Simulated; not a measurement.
# Si₂N₂O seen along its three axes

Si₂N₂O, orthorhombic, space group Cmc2₁ (No. 36), a = 8.921 Å, b = 5.517 Å and c = 4.865 Å. This is the relaxed structure, by PBEsol.

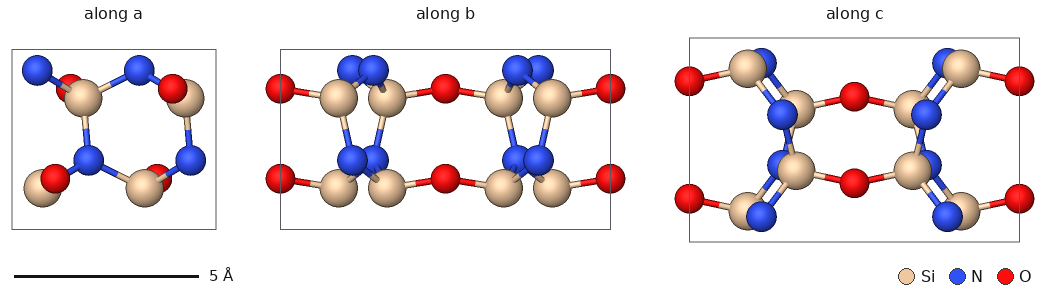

All three outlines are rectangles: b and c (5.52 by 4.87 Å) down a, a and c (8.92 by 4.87 Å) down b and a and b (8.92 by 5.52 Å) down c.

Atoms that lie behind one another merge in such a view: the 22 balls drawn show at 12 places down a, 22 places down b and 22 places down c.

The run says nothing on whether this crystal structure is the stable one.

Measured cost: 25 s on 4 threads of Arm Neoverse V2, shared host (cell relaxation, PBEsol, Si2N2O, 10 atoms, k-mesh 6×6×6, cutoff 420 eV).
